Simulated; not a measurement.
# AlAu: crystal structure

AlAu (space group Cmmm, No. 65); a = 6.525 Å, b = 6.883 Å and c = 2.794 Å. This is the relaxed structure, by LDA.

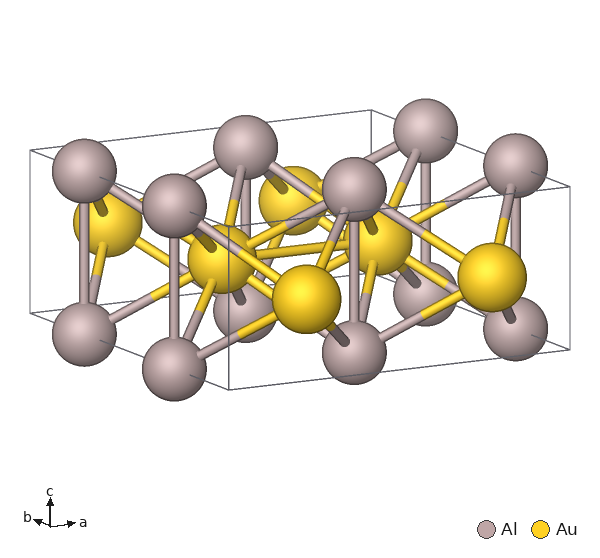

The picture shows more atoms than one cell owns: a corner is shared by eight cells, an edge by four and a face by two. That gives:

| element | place | drawn | share of each | atoms |
| --- | --- | --- | --- | --- |
| Al | on an edge | 8 | 1/4 | 2 |
| Al | on a face | 4 | 1/2 | 2 |
| Au | on a face | 4 | 1/2 | 2 |
| Au | inside | 2 | 1 | 2 |

So the cell holds 4 Al and 4 Au, which is four formula units of AlAu.

Its volume is 125.48 Å³ and the atoms in it weigh 895.79 u, so the density is 895.79 × 1.6605 / 125.48 = 11.85 g/cm³.

The structure is taken as given: this run doesn't tell whether it is the form that the compound takes at room conditions.

The run (cell relaxation, LDA, AlAu, 4 atoms, k-mesh 8×8×14, cutoff 1034 eV) took 4.2 min on 4 threads of Arm Neoverse V1, shared host.
